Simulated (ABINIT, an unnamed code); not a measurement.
# Quasiparticle gap of WO3 (Pm-3m) in ABINIT

How does a plane-wave GW calculation on WO3 (Pm-3m) run from the first input to the gap?

Method: LDA and many-body steps on it, plane waves, in ABINIT 10.8.3.

### Step 1. The starting structure

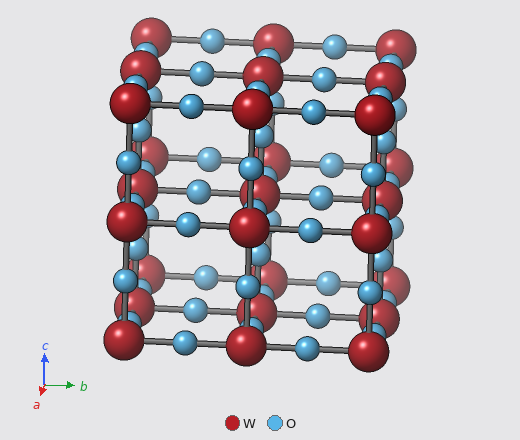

The starting structure, seen slightly off an axis (tungsten red, oxygen blue). 2×2×2 cells are drawn. Some periodic images of atoms are drawn too.

The cell and positions are those that the Materials Project relaxed with its own functionals (PBE, PBE+U or r2SCAN), kept fixed. Spin-orbit coupling is left out unless a step names it.

### Step 2. Ground state

This step: ABINIT 10.8.3; DFT, LDA, plane waves, norm-conserving pseudopotentials.

The ground-state density comes first.

run.abi

```
acell 3*1.0 Angstrom
rprim 
  3.806204750000 0.000000000000 0.000000000000
  0.000000000000 3.806204750000 0.000000000000
  0.000000000000 0.000000000000 3.806204750000
ntypat 2
znucl 74 8
natom 4
typat 1 2 2 2
xred 
  0.000000000000 0.000000000000 0.000000000000
  0.000000000000 0.000000000000 0.500000000000
  0.000000000000 0.500000000000 0.000000000000
  0.500000000000 0.000000000000 0.000000000000
pp_dirpath "pseudos"
pseudos "W.upf, O.upf"
ecut 36
ngkpt 6 6 6
nshiftk 1
shiftk 0 0 0
kptopt 1
chksymbreak 0
nband 22
occopt 1
tolvrs 1e-10
nstep 60
prtwf 0
optforces 0
optstress 0
indata_prefix "in"
outdata_prefix "out"
tmpdata_prefix "tmp"
```

Launch:

```bash
OMP_NUM_THREADS=1 mpirun -n 4 abinit run.abi > log
```

Numbers of over 12 decimals in the logs are rounded to 6 here.

Output:

```text
.Version 10.8.3 of ABINIT. v10.8.2 released Aug 2026.

 Symmetries : space group Pm -3 m (#221); Bravais cP (primitive cubic)
================================================================================
 Values of the parameters that define the memory need of the present run
     intxc =       0    ionmov =       0      iscf =       7    lmnmax =       8
     lnmax =       8     mgfft =      40  mpssoang =       4    mqgrid =    3001
     natom =       4  nloc_mem =       1    nspden =       1   nspinor =       1
    nsppol =       1      nsym =      48    n1xccc =    2501    ntypat =       2
    occopt =       1   xclevel =       1
-    mband =          22        mffmem =           1         mkmem =           5
       mpw =        3872          nfft =       64000          nkpt =          20
================================================================================
  Rough estimation (10% accuracy) of disk space for files :
================================================================================

--------------------------------------------------------------------------------
------------- Echo of variables that govern the present computation ------------
--------------------------------------------------------------------------------
 -outvars: echo values of preprocessed input variables --------
            acell      1.8897261259E+00  1.8897261259E+00  1.8897261259E+00 Bohr

      chksymbreak           0
             ecut      3.60000000E+01 Hartree
-          fftalg         312

              ixc       -1012
              kpt      0.00000000E+00  0.00000000E+00  0.00000000E+00
                       1.66666667E-01  0.00000000E+00  0.00000000E+00
                       3.33333333E-01  0.00000000E+00  0.00000000E+00
                       5.00000000E-01  0.00000000E+00  0.00000000E+00
                       1.66666667E-01  1.66666667E-01  0.00000000E+00
                       3.33333333E-01  1.66666667E-01  0.00000000E+00
                       5.00000000E-01  1.66666667E-01  0.00000000E+00
                       3.33333333E-01  3.33333333E-01  0.00000000E+00
                       5.00000000E-01  3.33333333E-01  0.00000000E+00
   [... 9 further rows ...]
                       5.00000000E-01  5.00000000E-01  3.33333333E-01
                       5.00000000E-01  5.00000000E-01  5.00000000E-01
         kptrlatt        6    0    0      0    6    0      0    0    6
          kptrlen      4.31561073E+01
P           mkmem           5
            natom           4
            nband          22
            ngfft          40      40      40
             nkpt          20
            nstep          60
             nsym          48
           ntypat           2
              occ      2.000000  2.000000  2.000000  2.000000  2.000000  2.000000
                       2.000000  2.000000  2.000000  2.000000  2.000000  2.000000
                       2.000000  2.000000  2.000000  2.000000  0.000000  0.000000
                       0.000000  0.000000  0.000000  0.000000
        optforces           0
        optstress           0
            prtwf           0
            rprim      3.8062047500E+00  0.0000000000E+00  0.0000000000E+00
[...]
spgroup         221

           tolvrs      1.00000000E-10

             xred      0.0000000000E+00  0.0000000000E+00  0.0000000000E+00
[...]
znucl       74.00000    8.00000

================================================================================

 chkinp: Checking input parameters for consistency.

================================================================================
== DATASET  1 ==================================================================
-   mpi_nproc: 4, omp_nthreads: 1 (-1 if OMP is not activated)

--- !DatasetInfo
iteration_state: {dtset: 1, }
dimensions: {natom: 4, nkpt: 20, mband: 22, nsppol: 1, nspinor: 1, nspden: 1, mpw: 3872, }
cutoff_energies: {ecut:  36.0, pawecutdg:  -1.0, }
electrons: {nelect:   3.20000000E+01, charge:   0.00000000E+00, occopt:   1.00000000E+00, tsmear:   1.00000000E-02, }

 Real(R)+Recip(G) space primitive vectors, cartesian coordinates (Bohr,Bohr^-1):
 R(1)=  7.1926846  0.0000000  0.0000000  G(1)=  0.1390301  0.0000000  0.0000000
 R(2)=  0.0000000  7.1926846  0.0000000  G(2)=  0.0000000  0.1390301  0.0000000
 R(3)=  0.0000000  0.0000000  7.1926846  G(3)=  0.0000000  0.0000000  0.1390301
 Unit cell volume ucvol=  3.7211146E+02 bohr^3
 Angles (23,13,12)=  9.00000000E+01  9.00000000E+01  9.00000000E+01 degrees

 getcut: wavevector=  0.0000  0.0000  0.0000  ngfft=  40  40  40
         ecut(hartree)=     36.000   => boxcut(ratio)=   2.05898

--- Pseudopotential description ------------------------------------------------
- W Generated using ONCVPSP code by D. R. Hamann
- 74.00000  14.00000  180309                  znucl, zion, pspdat
12 -1012 3 -1 1380                            pspcod,pspxc,lmax,lloc,mmax
     nproj     2     2     2     2
  pspatm : epsatm=   11.27607432
         --- l  ekb(1:nproj) -->
[...]
pspatm: atomic psp has been read  and splines computed

- O Generated using ONCVPSP code by D. R. Hamann
-  8.00000   6.00000  201201                  znucl, zion, pspdat
12 -1012 2 -1 926                             pspcod,pspxc,lmax,lloc,mmax
     nproj     2     2     1     0
  pspatm : epsatm=    6.27558587
         --- l  ekb(1:nproj) -->
[...]
2   -1.033686
 pspatm: atomic psp has been read  and splines computed

   9.63290622E+02                                ecore*ucvol(ha*bohr**3)
--------------------------------------------------------------------------------

_setup2: Arith. and geom. avg. npw (full set) are    3838.671    3838.653

================================================================================

--- !BeginCycle
iteration_state: {dtset: 1, }
solver: {iscf: 7, nstep: 60, nline: 4, wfoptalg: 0, }
tolerances: {tolvrs: 1.00E-10, }

     iter   Etot(hartree)      deltaE(h)  residm     vres2
 ETOT  1  -124.93490588266    -1.249E+02 2.527E-01 1.438E+03
 ETOT  2  -123.23268081112     1.702E+00 9.850E-02 6.204E+03
 ETOT  3  -125.50482118032    -2.272E+00 2.964E-02 8.231E+01
 ETOT  4  -125.51650341114    -1.168E-02 1.932E-02 3.979E+01
 ETOT  5  -125.52348219160    -6.979E-03 1.538E-02 7.705E+00
 ETOT  6  -125.52591323295    -2.431E-03 1.351E-02 6.079E-02
 ETOT  7  -125.52593251018    -1.928E-05 6.008E-03 4.718E-03
 ETOT  8  -125.52593326201    -7.518E-07 3.724E-03 3.439E-04
 ETOT  9  -125.52593329774    -3.573E-08 1.684E-03 5.285E-05
 ETOT 10  -125.52593331592    -1.818E-08 7.813E-04 4.089E-07
 ETOT 11  -125.52593331600    -7.877E-11 3.293E-04 3.473E-09
 ETOT 12  -125.52593331600    -7.105E-14 1.606E-04 4.256E-11

 At SCF step   12       vres2   =  4.26E-11 < tolvrs=  1.00E-10 =>converged.

--- !ResultsGS
iteration_state: {dtset: 1, }
comment   : Summary of ground state results
lattice_vectors:
- [  7.1926846,   0.0000000,   0.0000000, ]
- [  0.0000000,   7.1926846,   0.0000000, ]
- [  0.0000000,   0.0000000,   7.1926846, ]
lattice_lengths: [   7.19268,    7.19268,    7.19268, ]
lattice_angles: [ 90.000,  90.000,  90.000, ] # degrees, (23, 13, 12)
lattice_volume:   3.7211146E+02
convergence: {deltae: -7.105E-14, res2:  4.256E-11, residm:  1.606E-04, diffor:  0.000E+00, }
etotal    :  -1.25525933E+02
entropy   :   0.00000000E+00
fermie    :   1.27486584E-01
cartesian_stress_tensor: null
pressure_GPa: null
xred      :
- [  0.0000E+00,   0.0000E+00,   0.0000E+00,  W]
- [  0.0000E+00,   0.0000E+00,   5.0000E-01,  O]
- [  0.0000E+00,   5.0000E-01,   0.0000E+00,  O]
- [  5.0000E-01,   0.0000E+00,   0.0000E+00,  O]
cartesian_forces: null
force_length_stats: {min: null, max: null, mean: null, }

 Integrated electronic density in atomic spheres:
 ------------------------------------------------
 Atom  Sphere_radius  Integrated_density
[...]
4        2.00000          6.32275012
================================================================================

 ----iterations are completed or convergence reached----

 Mean square residual over all n,k,spin=   82.463E-08; max=  16.062E-05
 reduced coordinates (array xred) for    4 atoms
       0.000000000000      0.000000000000      0.000000000000
       0.000000000000      0.000000000000      0.500000000000
       0.000000000000      0.500000000000      0.000000000000
       0.500000000000      0.000000000000      0.000000000000
 rms dE/dt=  0.0000E+00; max dE/dt=  0.0000E+00; dE/dt below (all hartree)
    1       0.000000000000      0.000000000000      0.000000000000
    2       0.000000000000      0.000000000000      0.000000000000
    3       0.000000000000      0.000000000000      0.000000000000
    4       0.000000000000      0.000000000000      0.000000000000

 cartesian coordinates (angstrom) at end:
    1      0.000000     0.000000     0.000000
    2      0.000000     0.000000     1.903102
    3      0.000000     1.903102     0.000000
    4      1.903102     0.000000     0.000000
 length scales=  1.889726125908  1.889726125908  1.889726125908 bohr
              =  1.000000000000  1.000000000000  1.000000000000 angstroms
 prteigrs : about to open file out_EIG
 Fermi (or HOMO) energy (hartree) =   0.12749   Average Vxc (hartree)=  -0.38549
 Eigenvalues (hartree) for nkpt=  20  k points:
 kpt#   1, nband= 22, wtk=  0.00463, kpt=  0.0000  0.0000  0.0000 (reduced coord)
  -2.62099   -1.30486   -1.30486   -1.30486   -0.53834   -0.50744   -0.50744    0.01231
   0.01231    0.01231    0.08420    0.08420    0.08420    0.08837    0.08837    0.08837
   0.14724    0.14724    0.14724    0.33490    0.33490    0.36615
 prteigrs : prtvol=0 or 1, do not print more k-points.

--- !EnergyTerms
iteration_state     : {dtset: 1, }
comment             : Components of total free energy in Hartree
kinetic             :  5.31384104913144E+01
hartree             :  3.66852544276442E+01
xc                  : -2.86712977226158E+01
Ewald energy        : -7.20671786801672E+01
psp_core            :  2.58871529363210E+00
local_psp           : -1.21940556100706E+02
non_local_psp       :  4.74071897489853E+00
total_energy        : -1.25525933316000E+02
total_energy_eV     : -3.41573465534893E+03
band_energy         : -1.58764782768342E+01

== END DATASET(S) ==============================================================
================================================================================

 -outvars: echo values of variables after computation  --------
           etotal     -1.2552593332E+02
            nband          22
             nkpt          20
          spgroup         221
 [... the other variables as echoed above ...]

 Calculation completed.
```

Run time: 21 s. Hardware: 4 MPI ranks of Arm Neoverse V1, shared host; peak memory 0.33 GiB.

Numbers from this step:

```
total energy               : -3415.7347 eV
gap                        : 0.5374 eV
k of the valence top       : 0.5, 0.5, 0.5
k of the conduction bottom : 0, 0, 0
least direct gap           : 1.602 eV
```

The gap is indirect, with the least direct gap 1.06 eV higher.

[end of part 1 of 3]

[Paths, hosts, dates, memory and timing lines, banners, echoed tables and standing remarks are left out of the program output.]

[Logs are printed without paths, hosts, clocks, repeated set-up lines and the standing remarks that a program may print on its own settings, such as how far it seeks lower states.]

[Runs of the session that timed out or met a known fault of the program may be left out.]

[Hosts, paths, dates, database ids (printed as entryN), source tags and the programs' standing remarks are cut or masked in the printed files.]

[G0W0 gaps are taken among the corrected bands and points alone; a level outside them can change the order at an edge.]

[Where the unnamed code stands beside ABINIT at settings called matched, ABINIT's density can come from a denser mesh and the files from another edition; pairs whose starting gaps differed by over 0.03 eV were left out, so agreement reads better than it is.]
